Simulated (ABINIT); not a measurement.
Related calculations, starting from ZnSe (Stilleite).

```cif
data_structure
_symmetry_space_group_name_H-M 'P 1'
_symmetry_Int_Tables_number 1
_cell_length_a 4.0076
_cell_length_b 4.0076
_cell_length_c 4.0076
_cell_angle_alpha 60.000
_cell_angle_beta 60.000
_cell_angle_gamma 60.000
_cell_volume 45.51
loop_
_atom_site_label
_atom_site_type_symbol
_atom_site_fract_x
_atom_site_fract_y
_atom_site_fract_z
_atom_site_occupancy
Zn1 Zn 0.00000 0.00000 0.00000 1
Se2 Se 0.25000 0.25000 0.25000 1
```

The cell and positions come from the Crystallography Open Database and are kept as given unless a step says otherwise.

G0W0 on PBE (4×4×4 mesh, Godby-Needs plasmon pole), bands and screening cutoff raised together. Program: ABINIT 10.8.3.

```
                             run  1000 / bands  G0W0 gap (eV)
591 bands, screening to 390.5 eV         1.692          2.017
406 bands, screening to 300.4 eV         2.463          2.012
271 bands, screening to 225.3 eV          3.69          2.011
125 bands, screening to 125.2 eV             8          2.004
```

Fit the values against 1000 / bands by a straight line and predict the withheld run, 185 bands, screening to 170.3 eV (1000 / bands = 5.405). How good is the prediction?

Least squares: the means are x = 3.961 and y = 2.011 eV; Σ(x − x̄)(y − ȳ) = -0.04338 and Σ(x − x̄)² = 23.78, so the slope is -0.001825.

G0W0: 2.018 −0.00182 x eV, with an r.m.s. residual of 0.001 eV. It predicts 2.008 eV; the run gave 2.008 eV, a miss of +0.000 eV, 0 % of the range of the series. The prediction is good.

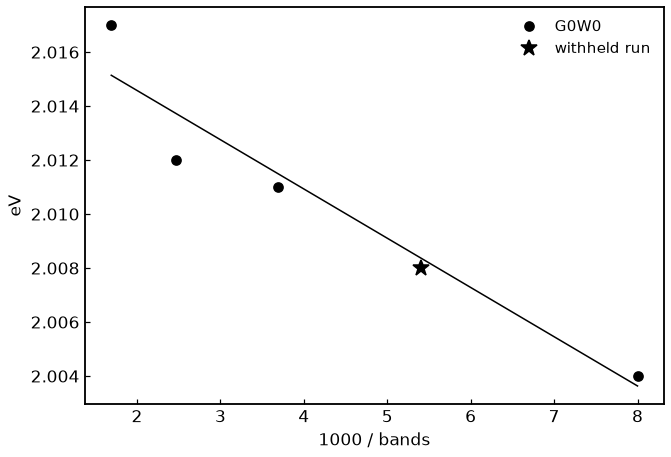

The fit and the withheld run.

The intercept estimates the gap at the basis limit on this mesh.

Limits: not at the basis limit; no spin-orbit coupling; coarse k mesh.

Measured cost of this study's runs, whether or not they are used above (ABINIT, PBE, ZnSe, 2 atoms, cutoff 48 Ha), all on 8 MPI ranks of Arm Neoverse V2, shared host:

| run | k-mesh | bands | screening cutoff | frequencies | wall time |
| --- | --- | --- | --- | --- | --- |
| SCF | 6×6×6 | – | – | – | 13 s |
| states at fixed density | 4×4×4 | 856 | – | – | 79 s |
| screening | 4×4×4 | 125 | 4.6 Ha | plasmon pole | 22 s |
| G0W0 self-energy | 4×4×4 | 125 | 4.6 Ha | plasmon pole | 6 s |
| screening | 4×4×4 | 185 | 6.3 Ha | plasmon pole | 45 s |
| G0W0 self-energy | 4×4×4 | 185 | 6.3 Ha | plasmon pole | 15 s |
| screening | 4×4×4 | 271 | 8.3 Ha | plasmon pole | 2 min |
| G0W0 self-energy | 4×4×4 | 271 | 8.3 Ha | plasmon pole | 31 s |
| screening | 4×4×4 | 406 | 11 Ha | plasmon pole | 4.3 min |
| G0W0 self-energy | 4×4×4 | 406 | 11 Ha | plasmon pole | 1.7 min |
| screening | 4×4×4 | 591 | 14.3 Ha | plasmon pole | 12 min |
| G0W0 self-energy | 4×4×4 | 591 | 14.3 Ha | plasmon pole | 5.6 min |

Each time is that of one step. Some steps read the files of earlier runs, which need not all be listed here.

[Paths, hosts, dates, memory and timing lines, banners, echoed tables and standing remarks are left out of the program output.]

[Logs are printed without paths, hosts, clocks, repeated set-up lines and the standing remarks that a program may print on its own settings, such as how far it seeks lower states.]

[Runs of the session that timed out or met a known fault of the program may be left out.]

[Hosts, paths, dates, database ids (printed as entryN), source tags and the programs' standing remarks are cut or masked in the printed files.]

[G0W0 gaps are taken among the corrected bands and points alone; a level outside them can change the order at an edge.]

[Where the unnamed code stands beside ABINIT at settings called matched, ABINIT's density can come from a denser mesh and the files from another edition; pairs whose starting gaps differed by over 0.03 eV were left out, so agreement reads better than it is.]
